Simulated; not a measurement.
# ZnNi3Sb2: a trial structure relaxed, part 2 of 4

Aim: relax ZnNi3Sb2 from this start, structure listed in a database for this formula (P-3m1, No. 164), and see where it ends.

DFT PBEsol, scalar-relativistic, plane waves, PAW.

## Step 3: Coarse relaxation

input.yaml

```yaml
crystal:
  lattice:
    - [4.1488584982, 0.0, 0.0]
    - [-2.0744292491, 3.5930168562, 0.0]
    - [0.0, 0.0, 6.35544]
  atoms:
    - { symbol: Zn, position: [0.0, 0.0, 0.0] }
    - { symbol: Ni, position: [0.0, 0.0, 0.5] }
    - { symbol: Ni, position: [0.33333333, 0.66666667, 0.891696] }
    - { symbol: Ni, position: [0.66666667, 0.33333333, 0.108304] }
    - { symbol: Sb, position: [0.33333333, 0.66666667, 0.302097] }
    - { symbol: Sb, position: [0.66666667, 0.33333333, 0.697903] }
basis:
  ecutwfc: 420
kpoints:
  mp_grid: { grid: [6, 6, 4] }
hamiltonian:
  xc: pbesol
scf:
  occupations: { method: gaussian, width: 0.1 }
  lower_state_search: "off"
output:
  forces: true
  stress: true
  eigenvalues: true
relax:
  adjacent_minimum: "off"
  f_tol: 0.04
  max_steps: 70
  cell: { stress_tol: 0.4 }
```

Command:

```sh
> dft run input.yaml --threads 1 --pin off --max-ram 2560MiB --backend cpu --events-out ev --progress --plain --runs-dir out
```

What it wrote:

```text
Warning: RAYON_NUM_THREADS=1 ignored (pool sized by the plan → 1); use --threads N
Engine: dft, aarch64-unknown-linux-gnu
Pseudopotentials: kind: paw
Pseudopotential: Zn, paw, valence charge 12, recommended cutoff 420 eV (normal), Zn.paw
Pseudopotential: Ni, paw, valence charge 18, recommended cutoff 420 eV (normal), Ni.paw
Pseudopotential: Sb, paw, valence charge 15, recommended cutoff 420 eV (normal), Sb.paw
Functional definition: PBEsol
  exchange = pbesol_x
  correlation = pbesol_c
Crystal: 6 atoms, lattice volume = 94.740 Å³
Basis set: ecut = 420 eV, 1827 PW (Γ), exchange–correlation on 60×60×90 points (8 copies of the dense FFT grid, shifted against one another)
Bands: 58, of which v1, the nominal top of the filled ones, is band 48 counted from 1 (47 counted from 0)
Symmetry: 12 space group operations
Space group: P-3m1 (ITA 164), of the structure as read, at distance tolerance 4.6e-5 Å
k-points: 24 of 144
Non-local potential: Zn, projectors of the file, l = 0: 2, l = 1: 2, l = 2: 3, l = 3: 1
Non-local potential: Ni, projectors of the file, l = 0: 3, l = 1: 2, l = 2: 3, l = 3: 1
Non-local potential: Sb, projectors of the file, l = 0: 2, l = 1: 2, l = 2: 2, l = 3: 2
PAW form: soft (Blöchl's): semilocal exchange-correlation on the pseudo side does not see the compensation charge
PAW frozen core: Zn, regenerated for the run's functional, and the local potential with it (the file was generated under x = pbe(κ = 0.804, μ = 0.2195149727645171), c = pbe(β = 0.06672455060314922))
PAW frozen core: Ni, regenerated for the run's functional, and the local potential with it (the file was generated under x = pbe(κ = 0.804, μ = 0.2195149727645171), c = pbe(β = 0.06672455060314922))
PAW frozen core: Sb, regenerated for the run's functional, and the local potential with it (the file was generated under x = pbe(κ = 0.804, μ = 0.2195149727645171), c = pbe(β = 0.06672455060314922))
PAW one-centre angular grid: Zn, 590 points (default); XC on 64 Gauss nodes
PAW one-centre angular grid: Ni, 590 points (default); XC on 64 Gauss nodes
PAW one-centre angular grid: Sb, 590 points (default); XC on 64 Gauss nodes
Initial density: superposition of atomic densities (neutral atoms: chi_scale 0, normalization atom), corrected by the library's trained network
Initial wavefunctions: pseudopotential atomic-orbital guess
Functional: x = pbesol(κ = 0.804, μ = 0.12345679012345678), c = pbesol(β = 0.046)
SCF iter   1: F=—  HF=-33512.325029 eV  |F-HF|=—  |Δ(HF+E_count)|=         —  Δρ=1.75e-2  dr2=1.76e-1  ethr=1.77e-3  ⟨swp⟩=6.1  Hψ=5251  notcnv=0  defer=9
preconditioner: auto → Kerker (q_TF=auto, 2.734 Å⁻¹)  [metal: Δε(μ)=0.019 eV  Ē_g=14.999 eV  σ=0.100 eV  W_gap=0.11  n_scr=34 (ndim 8)  ℏωp=32.4 eV  f_vac=0.000  D(μ)=3.97/eV (n_scr^D=34)]
SCF iter   2: F=—  HF=-33512.304071 eV  |F-HF|=—  |Δ(HF+E_count)|=   2.10e-2  Δρ=5.36e-3  dr2=1.90e-2  ethr=1.83e-4  ⟨swp⟩=2.0  Hψ=1765  notcnv=0  defer=59
SCF iter   3: F=—  HF=-33512.301839 eV  |F-HF|=—  |Δ(HF+E_count)|=   2.23e-3  Δρ=1.30e-3  dr2=1.65e-3  ethr=1.98e-5  ⟨swp⟩=1.3  Hψ=1394  notcnv=0  defer=59
SCF iter   4: F=—  HF=-33512.301630 eV  |F-HF|=—  |Δ(HF+E_count)|=   2.09e-4  Δρ=4.05e-4  dr2=1.80e-4  ethr=1.72e-6  ⟨swp⟩=2.1  Hψ=1972  notcnv=0  defer=59
SCF iter   5: F=—  HF=-33512.301596 eV  |F-HF|=—  |Δ(HF+E_count)|=   3.36e-5  Δρ=2.03e-4  dr2=5.36e-5  ethr=1.87e-7  ⟨swp⟩=2.0  Hψ=1906  notcnv=0  defer=59
SCF iter   6: F=—  HF=-33512.301589 eV  |F-HF|=—  |Δ(HF+E_count)|=   7.48e-6  Δρ=7.73e-5  dr2=1.31e-5  ethr=5.59e-8  ⟨swp⟩=2.0  Hψ=1455  notcnv=0  defer=59
SCF iter   7: F=—  HF=-33512.301587 eV  |F-HF|=—  |Δ(HF+E_count)|=   1.83e-6  Δρ=2.74e-5  dr2=1.51e-6  ethr=1.37e-8  ⟨swp⟩=2.2  Hψ=2035  notcnv=0  defer=59
SCF iter   8: F=-33512.301587 eV  HF=-33512.301587 eV  |F-HF|=3.14e-8  |Δ(HF+E_count)|=   2.21e-7  Δρ=4.86e-6  dr2=3.99e-8  ethr=1.04e-10  ⟨swp⟩=8.7  Hψ=6931  notcnv=0
SCF 1 converged in 8 iterations: F = -33512.301587 eV  dr2 = 3.99e-8
relax step   1: F+E_penalty+E_count = -33512.30158685 eV  Δ(F+E_penalty+E_count) = +0.000e0 eV  max|allowed force component| = 1.713e-1 eV/Å  Δτ_max = 0.0000 Å  P = -5.263 GPa  Ω = 94.740 Å³  (8 SCF iters, dr2 threshold 1.00e-7 eV, accepted)
Crystal: 6 atoms, lattice volume = 89.263 Å³
Basis set: ecut = 420 eV, 1725 PW (Γ), exchange–correlation on 60×60×90 points (8 copies of the dense FFT grid, shifted against one another)
Initial density: handed on by an earlier stage of this run
Initial wavefunctions: those handed on with the density
iter 1 solved again at ethr=1.67e-4 eV; its pass at ethr=3.10e-3 eV (dr2=1.61e-1 eV) is discarded
SCF iter   1: F=—  HF=-33512.385660 eV  |F-HF|=—  |Δ(HF+E_count)|=         —  Δρ=1.23e-2  dr2=1.60e-1  ethr=1.67e-4  ⟨swp⟩=2.0  Hψ=6112  notcnv=0
preconditioner: auto → Kerker (q_TF=auto, 2.762 Å⁻¹)  [metal: Δε(μ)=0.076 eV  Ē_g=15.344 eV  σ=0.100 eV  W_gap=0.41  n_scr=34 (ndim 8)  ℏωp=33.3 eV  f_vac=0.000  D(μ)=3.02/eV (n_scr^D=22)]
SCF iter   2: F=—  HF=-33512.372258 eV  |F-HF|=—  |Δ(HF+E_count)|=   1.34e-2  Δρ=4.69e-3  dr2=3.98e-2  ethr=1.67e-4  ⟨swp⟩=2.0  Hψ=1509  notcnv=0
SCF iter   3: F=—  HF=-33512.366752 eV  |F-HF|=—  |Δ(HF+E_count)|=   5.51e-3  Δρ=2.20e-3  dr2=8.22e-3  ethr=4.14e-5  ⟨swp⟩=2.0  Hψ=1511  notcnv=0
SCF iter   4: F=—  HF=-33512.365441 eV  |F-HF|=—  |Δ(HF+E_count)|=   1.31e-3  Δρ=8.79e-4  dr2=1.01e-3  ethr=8.56e-6  ⟨swp⟩=2.0  Hψ=1695  notcnv=0
SCF iter   5: F=—  HF=-33512.365250 eV  |F-HF|=—  |Δ(HF+E_count)|=   1.91e-4  Δρ=3.69e-4  dr2=1.51e-4  ethr=1.05e-6  ⟨swp⟩=2.0  Hψ=2351  notcnv=0
SCF iter   6: F=—  HF=-33512.365198 eV  |F-HF|=—  |Δ(HF+E_count)|=   5.21e-5  Δρ=1.33e-4  dr2=3.00e-5  ethr=1.58e-7  ⟨swp⟩=2.0  Hψ=1965  notcnv=0
SCF iter   7: F=—  HF=-33512.365198 eV  |F-HF|=—  |Δ(HF+E_count)|=   8.70e-8  Δρ=5.39e-5  dr2=4.91e-6  ethr=3.13e-8  ⟨swp⟩=2.2  Hψ=1827  notcnv=0
SCF iter   8: F=-33512.365197 eV  HF=-33512.365197 eV  |F-HF|=4.24e-7  |Δ(HF+E_count)|=   5.65e-7  Δρ=2.71e-5  dr2=5.67e-7  ethr=6.25e-10  ⟨swp⟩=7.5  Hψ=6965  notcnv=0
SCF 2 converged in 8 iterations: F = -33512.365197 eV  dr2 = 5.67e-7
relax step   2: F+E_penalty+E_count = -33512.36519669 eV  Δ(F+E_penalty+E_count) = -6.361e-2 eV  max|allowed force component| = 1.418e-1 eV/Å  Δτ_max = 0.0241 Å  P = +1.416 GPa  Ω = 89.263 Å³  energy of the carried Pulay correction = +2.527e-3 eV  (8 SCF iters, dr2 threshold 6.00e-7 eV, accepted)
Crystal: 6 atoms, lattice volume = 90.683 Å³
Basis set: ecut = 420 eV, 1761 PW (Γ), exchange–correlation on 60×60×90 points (8 copies of the dense FFT grid, shifted against one another)
iter 1 solved again at ethr=2.98e-5 eV; its pass at ethr=3.10e-3 eV (dr2=2.86e-2 eV) is discarded
SCF iter   1: F=—  HF=-33512.375803 eV  |F-HF|=—  |Δ(HF+E_count)|=         —  Δρ=5.46e-3  dr2=2.87e-2  ethr=2.98e-5  ⟨swp⟩=1.5  Hψ=6903  notcnv=0
preconditioner: auto → Kerker (q_TF=auto, 2.754 Å⁻¹)  [metal: Δε(μ)=0.022 eV  Ē_g=15.300 eV  σ=0.100 eV  W_gap=0.12  n_scr=34 (ndim 8)  ℏωp=33.1 eV  f_vac=0.000  D(μ)=3.67/eV (n_scr^D=34)]
SCF iter   2: F=—  HF=-33512.373895 eV  |F-HF|=—  |Δ(HF+E_count)|=   1.91e-3  Δρ=2.15e-3  dr2=6.87e-3  ethr=2.98e-5  ⟨swp⟩=1.0  Hψ=1392  notcnv=0
SCF iter   3: F=—  HF=-33512.373097 eV  |F-HF|=—  |Δ(HF+E_count)|=   7.98e-4  Δρ=7.34e-4  dr2=1.08e-3  ethr=7.16e-6  ⟨swp⟩=1.0  Hψ=1392  notcnv=0
SCF iter   4: F=—  HF=-33512.372991 eV  |F-HF|=—  |Δ(HF+E_count)|=   1.06e-4  Δρ=2.80e-4  dr2=1.16e-4  ethr=1.13e-6  ⟨swp⟩=2.0  Hψ=1593  notcnv=0
SCF iter   5: F=—  HF=-33512.372958 eV  |F-HF|=—  |Δ(HF+E_count)|=   3.26e-5  Δρ=1.81e-4  dr2=2.17e-5  ethr=1.20e-7  ⟨swp⟩=2.0  Hψ=2058  notcnv=0
SCF iter   6: F=—  HF=-33512.372946 eV  |F-HF|=—  |Δ(HF+E_count)|=   1.27e-5  Δρ=4.53e-5  dr2=3.57e-6  ethr=2.26e-8  ⟨swp⟩=2.0  Hψ=1829  notcnv=0
SCF iter   7: F=—  HF=-33512.372946 eV  |F-HF|=—  |Δ(HF+E_count)|=   1.43e-7  Δρ=3.31e-5  dr2=1.40e-6  ethr=6.25e-10  ⟨swp⟩=6.9  Hψ=6814  notcnv=0
SCF iter   8: F=-33512.372945 eV  HF=-33512.372945 eV  |F-HF|=3.70e-8  |Δ(HF+E_count)|=   1.51e-7  Δρ=7.52e-6  dr2=6.27e-8  ethr=6.25e-10  ⟨swp⟩=5.0  Hψ=5574  notcnv=0
SCF 3 converged in 8 iterations: F = -33512.372945 eV  dr2 = 6.27e-8
relax step   3: F+E_penalty+E_count = -33512.37294546 eV  Δ(F+E_penalty+E_count) = -7.749e-3 eV  max|allowed force component| = 4.488e-2 eV/Å  Δτ_max = 0.0235 Å  P = -0.204 GPa  Ω = 90.683 Å³  energy of the carried Pulay correction = +1.858e-3 eV  (8 SCF iters, dr2 threshold 6.00e-7 eV, accepted)
Crystal: 6 atoms, lattice volume = 90.616 Å³
Basis set: ecut = 420 eV, 1773 PW (Γ), exchange–correlation on 60×60×90 points (8 copies of the dense FFT grid, shifted against one another)
iter 1 solved again at ethr=9.08e-8 eV; its pass at ethr=3.10e-3 eV (dr2=8.71e-5 eV) is discarded
SCF iter   1: F=—  HF=-33512.373472 eV  |F-HF|=—  |Δ(HF+E_count)|=         —  Δρ=2.99e-4  dr2=8.49e-5  ethr=9.08e-8  ⟨swp⟩=2.0  Hψ=5713  notcnv=0
preconditioner: auto → Kerker (q_TF=auto, 2.755 Å⁻¹)  [metal: Δε(μ)=0.024 eV  Ē_g=15.296 eV  σ=0.100 eV  W_gap=0.14  n_scr=34 (ndim 8)  ℏωp=33.1 eV  f_vac=0.000  D(μ)=3.63/eV (n_scr^D=34)]
SCF iter   2: F=—  HF=-33512.373458 eV  |F-HF|=—  |Δ(HF+E_count)|=   1.37e-5  Δρ=1.39e-4  dr2=3.05e-5  ethr=8.85e-8  ⟨swp⟩=1.0  Hψ=1392  notcnv=0
SCF iter   3: F=—  HF=-33512.373453 eV  |F-HF|=—  |Δ(HF+E_count)|=   5.02e-6  Δρ=4.84e-5  dr2=4.23e-6  ethr=3.17e-8  ⟨swp⟩=1.4  Hψ=1478  notcnv=0
SCF iter   4: F=—  HF=-33512.373453 eV  |F-HF|=—  |Δ(HF+E_count)|=   6.36e-7  Δρ=2.58e-5  dr2=7.72e-7  ethr=4.41e-9  ⟨swp⟩=2.2  Hψ=1798  notcnv=0
iter 5 did not close the SCF: its close was put off for the readings that it lacked (scf_convergence_deferred on its scf_iter line)
SCF iter   5: F=-33512.373452 eV  HF=-33512.373452 eV  |F-HF|=1.31e-7  |Δ(HF+E_count)|=   1.87e-7  Δρ=1.13e-5  dr2=1.07e-7  ethr=8.04e-10  ⟨swp⟩=2.0  Hψ=1805  notcnv=0
SCF iter   6: F=-33512.373452 eV  HF=-33512.373452 eV  |F-HF|=8.70e-9  |Δ(HF+E_count)|=   3.71e-8  Δρ=3.45e-6  dr2=1.45e-8  ethr=1.12e-10  ⟨swp⟩=3.0  Hψ=5314  notcnv=0
SCF 4 converged in 6 iterations: F = -33512.373452 eV  dr2 = 1.45e-8
relax step   4: F+E_penalty+E_count = -33512.37345240 eV  Δ(F+E_penalty+E_count) = -5.069e-4 eV  max|allowed force component| = 2.257e-2 eV/Å  Δτ_max = 0.0022 Å  P = -0.102 GPa  Ω = 90.616 Å³  energy of the carried Pulay correction = +1.889e-3 eV  (6 SCF iters, dr2 threshold 1.26e-7 eV, accepted)
Initial wavefunctions: pseudopotential atomic-orbital guess (no wavefunctions were taken with the density)
iter 1 solved again at ethr=2.20e-7 eV; its pass at ethr=3.10e-3 eV (dr2=2.12e-4 eV) is discarded
SCF iter   1: F=—  HF=-33512.371320 eV  |F-HF|=—  |Δ(HF+E_count)|=         —  Δρ=7.21e-5  dr2=8.06e-7  ethr=2.20e-7  ⟨swp⟩=3.0  Hψ=9086  notcnv=0
preconditioner: auto → Kerker (q_TF=auto, 2.755 Å⁻¹)  [metal: Δε(μ)=0.024 eV  Ē_g=15.297 eV  σ=0.100 eV  W_gap=0.14  n_scr=34 (ndim 8)  ℏωp=33.1 eV  f_vac=0.000  D(μ)=3.63/eV (n_scr^D=34)]
SCF iter   2: F=—  HF=-33512.371315 eV  |F-HF|=—  |Δ(HF+E_count)|=   4.65e-6  Δρ=7.51e-5  dr2=2.57e-6  ethr=8.40e-10  ⟨swp⟩=2.1  Hψ=2565  notcnv=0
SCF iter   3: F=—  HF=-33512.371315 eV  |F-HF|=—  |Δ(HF+E_count)|=   2.59e-7  Δρ=2.15e-5  dr2=2.64e-7  ethr=8.40e-10  ⟨swp⟩=2.1  Hψ=1865  notcnv=0
SCF iter   4: F=—  HF=-33512.371315 eV  |F-HF|=—  |Δ(HF+E_count)|=   1.32e-7  Δρ=1.46e-5  dr2=1.33e-7  ethr=2.75e-10  ⟨swp⟩=2.0  Hψ=1983  notcnv=0
SCF iter   5: F=—  HF=-33512.371315 eV  |F-HF|=—  |Δ(HF+E_count)|=   3.45e-8  Δρ=2.89e-6  dr2=8.52e-9  ethr=1.39e-10  ⟨swp⟩=2.0  Hψ=1789  notcnv=0
SCF iter   6: F=-33512.371315 eV  HF=-33512.371315 eV  |F-HF|=3.35e-10  |Δ(HF+E_count)|=   3.51e-9  Δρ=5.37e-7  dr2=4.30e-10  ethr=4.00e-12  ⟨swp⟩=5.5  Hψ=5267  notcnv=0
SCF 5 converged in 6 iterations: F = -33512.371315 eV  dr2 = 4.30e-10
relax step   5: F+E_penalty+E_count = -33512.37131484 eV  Δ(F+E_penalty+E_count) = +2.138e-3 eV  max|allowed force component| = 2.271e-2 eV/Å  Δτ_max = 0.0000 Å  P = -0.085 GPa  Ω = 90.616 Å³  stress off target by 2.13e-1 GPa  SCF on the basis re-selected at this cell (its energy is not comparable with the rows above)  (6 SCF iters)
basis re-selected at this cell: Δ(F+E_penalty+E_count) = +2.138e-3 eV, ΔP = +0.017 GPa vs the last step (what re-selecting the basis moved, of the pressure what is left beyond the Pulay correction that the steps carried, after the strain that the cell walked since its last selection, with what the two solves' SCF thresholds leave and, on support functions, any second-order correction that the steps lacked; it is no measure of the basis error at this ecutwfc). This SCF's stress stands 2.13e-1 GPa from its target on what of the cell is left free (relax.cell.stress_tol is 4.00e-1 GPa) and its largest allowed force component is 2.27e-2 eV/Å (relax.f_tol is 4.00e-2 eV/Å): within both
SCF converged after 6 iterations
Free energy (F): -33512.371315 eV
Harris-Foulkes:  -33512.371315 eV  (|F-HF|=3.35e-10)
Internal energy: -33512.353173 eV  (E = F + TS)
E sigma→0 (E₀):  -33512.362244 eV
Entropy (-TS):   -0.018142 eV (-3.024 meV/atom)
Fermi energy:    15.721345 eV
--- Per-component energies (eV) ---
  E_band       = -1051.404374
  E_kinetic    = 1410.270365
  E_local      = -16194.063067  (includes V_loc(G=0)·N_el)
  E_nonlocal   = 3275.585331
  E_hartree    = 7014.050180
  E_xc         = -666.730794
  E_vxc        = -577.351236  (∫ρ·V_xc dr)
  E_paw        = -15596.349294  (= ΣΔE_a)
  E_vpaw       = -2993.947414  (= ΣTr[D̂ρ^β])
  E_aug_tail   = 0.001051  (compensation charges beyond the density's cutoff)
  E_ewald      = -12757.169881
  E_core_change = 2.052935  (= ΣΔE_core)
  E_smearing   = -0.018142  (= −TS)
  E_closure    = -0.000000  (closes the sum)
  Σ components = -33512.371315   (vs F -33512.371315, Δ=0.00e0)
--- Forces (eV/Å), atoms counted from 1 ---
  atom   1  Zn     0.00000000     0.00000000     0.00000000
  atom   2  Ni     0.00000000     0.00000000     0.00000000
  atom   3  Ni     0.00000000     0.00000000     0.01851377
  atom   4  Ni    -0.00000000    -0.00000000    -0.01851377
  atom   5  Sb     0.00000000     0.00000000     0.02271367
  atom   6  Sb    -0.00000000    -0.00000000    -0.02271367
  max |Σ_I F_I| component: 2.10e-30 eV/Å
--- Stress (GPa, compression-positive) ---
       -0.213447      -0.000000       0.000000
       -0.000000      -0.213447       0.000000
        0.000000       0.000000       0.170751
  P = ⅓ Tr σ = -0.0854 GPa (-0.854 kbar)
--- Band table (eV; the first three rows and the last of 24) ---
  k-point 0: bands = ["-87.1186", "-87.1138", "-87.0207", "-47.7258", "-47.7139", "-47.6871", "-47.6871", "-47.6668", "-47.6668", "-47.6297", "-47.6297", "-47.5256", "-13.5722", "-13.5663", "-13.5663", "-13.5598", "-13.5507", "-13.5507", "-13.5195", "-13.5195", "-13.5052", "-13.5052", "2.7952", "5.5677", "7.5347", "8.1212", "8.1212", "8.2383", "8.2383", "8.7020", "12.0464", "12.0464", "12.2357", "12.2357", "12.9663", "13.1712", "13.1712", "13.9320", "13.9693", "13.9693", "14.1221", "14.1545", "14.1545", "14.2119", "14.2119", "16.3374", "16.9339", "16.9339", "17.1190", "17.1190", "17.4062", "19.0129", "19.4979", "19.4979", "21.2882", "21.6335", "21.6335", "21.9917"]
  k-point 1: bands = ["-87.1186", "-87.1138", "-87.0207", "-47.7258", "-47.7139", "-47.6871", "-47.6871", "-47.6667", "-47.6667", "-47.6297", "-47.6297", "-47.5256", "-13.5719", "-13.5659", "-13.5659", "-13.5600", "-13.5510", "-13.5510", "-13.5195", "-13.5195", "-13.5053", "-13.5053", "3.0222", "4.7861", "8.0338", "8.1234", "8.1234", "8.2394", "8.2394", "9.2604", "11.7453", "11.7453", "12.5255", "12.6617", "12.6617", "13.1931", "13.1931", "13.7997", "13.7997", "13.8892", "14.0231", "14.0231", "14.1089", "14.3813", "14.3813", "15.8611", "16.7374", "16.7374", "17.4793", "17.4793", "18.0114", "18.7229", "19.3480", "19.3480", "20.0173", "20.3835", "20.3835", "21.8065"]
  k-point 2: bands = ["-87.1186", "-87.1138", "-87.0207", "-47.7258", "-47.7139", "-47.6871", "-47.6871", "-47.6667", "-47.6667", "-47.6297", "-47.6297", "-47.5256", "-13.5715", "-13.5655", "-13.5655", "-13.5601", "-13.5514", "-13.5514", "-13.5195", "-13.5195", "-13.5053", "-13.5053", "3.5326", "3.9230", "8.1256", "8.1256", "8.1789", "8.2405", "8.2405", "10.4404", "11.5507", "11.6074", "11.6074", "12.9615", "12.9615", "13.2416", "13.2416", "13.7004", "13.7004", "13.7708", "13.8221", "13.8221", "14.1369", "14.4853", "14.4853", "15.8304", "16.6462", "16.6462", "17.8159", "17.8159", "18.0172", "18.5744", "19.1767", "19.1767", "19.4498", "19.7218", "19.7218", "21.5215"]
  k-point 23: bands = ["-87.1162", "-87.1162", "-87.0207", "-47.7224", "-47.7224", "-47.6902", "-47.6745", "-47.6745", "-47.6641", "-47.6298", "-47.6298", "-47.5256", "-13.5749", "-13.5673", "-13.5673", "-13.5511", "-13.5511", "-13.5390", "-13.5192", "-13.5099", "-13.5099", "-13.5029", "5.4903", "5.4903", "8.0179", "8.0179", "8.2618", "8.4224", "8.4224", "9.3166", "9.6184", "9.6184", "9.6400", "12.7568", "12.7568", "13.1607", "13.1854", "13.1854", "13.3387", "13.6991", "13.9708", "13.9708", "14.0481", "14.2094", "14.2094", "14.5903", "14.5903", "14.7880", "16.6657", "16.6657", "18.6957", "18.9844", "18.9844", "19.5240", "22.2670", "22.6239", "22.6239", "22.8978"]
--- Relaxed structure (4 steps of the walk, 4 accepted, 1 SCFs on fresh bases) ---
  F+E_penalty+E_count = -33512.37131484 eV   max|allowed force component| = 2.271e-2 eV/Å   (the final SCF, on the basis selected at the relaxed cell)
  cell:  # Å, volume = 90.6159 Å³
    - [4.092589603465312, 3.7392398860535293e-33, -1.6281405560978507e-17]
    - [-2.046294801732656, 3.5442865638650423, 8.140702780489255e-18]
    - [-2.4940714705650237e-17, 7.159955790116403e-34, 6.247086525595797]
  atoms:
    - { symbol: Zn, position: [1.0897916972568767e-35, -1.0199275000449028e-34, -9.098365473656201e-20] }
    - { symbol: Ni, position: [-7.703719777548943e-34, -3.0523377738570096e-35, 0.5] }
    - { symbol: Ni, position: [0.33333333333333326, 0.6666666666666665, 0.8896995612296699] }
    - { symbol: Ni, position: [0.6666666666666666, 0.33333333333333326, 0.11030043877033037] }
    - { symbol: Sb, position: [0.33333333333333326, 0.6666666666666665, 0.3008867124093426] }
    - { symbol: Sb, position: [0.6666666666666666, 0.33333333333333326, 0.6991132875906574] }
```

Run time: 54 s. Hardware: 1 thread of Arm Neoverse V1, shared host; peak memory 0.46 GiB.

Relaxation path:

```csv
step,energy from step 1 (eV/cell),largest force component (eV/Å),pressure (GPa),volume (Å³)
1,0.0000,0.1713,-5.26,94.74
2,-0.0636,0.1418,1.42,89.26
3,-0.0714,0.0449,-0.20,90.68
4,-0.0719,0.0226,-0.10,90.62
5,-0.0697,0.0227,-0.09,90.62
```

Step 1 is the start. Step 5 repeats the geometry before it on a plane-wave basis chosen anew for that cell, so its energy need not be comparable with the rows above.

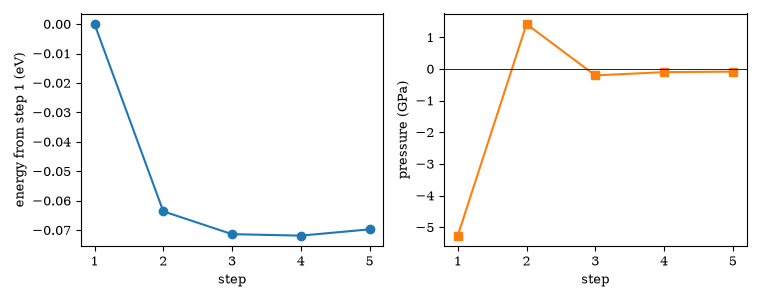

Energy and pressure along the relaxation.

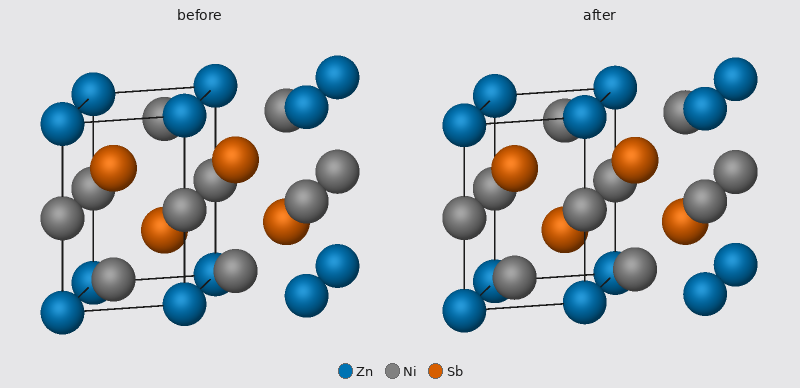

The structure before (left) and after (right) the relaxation, drawn at the same scale.

|  | before | after | change |
| --- | --- | --- | --- |
| a (Å) | 4.149 | 4.093 | -1.4 % |
| b (Å) | 4.149 | 4.093 | -1.4 % |
| c (Å) | 6.355 | 6.247 | -1.7 % |
| volume (Å³/atom) | 15.79 | 15.10 | -4.4 % |
| shortest distance (Å) | 2.492 | 2.461 | -1.2 % |
| space group (0.01 Å) | P-3m1 | P-3m1 | same |

The run keeps the 12 symmetry operations of the start, so it could not have lowered the symmetry.

[end of part 2 of 4]
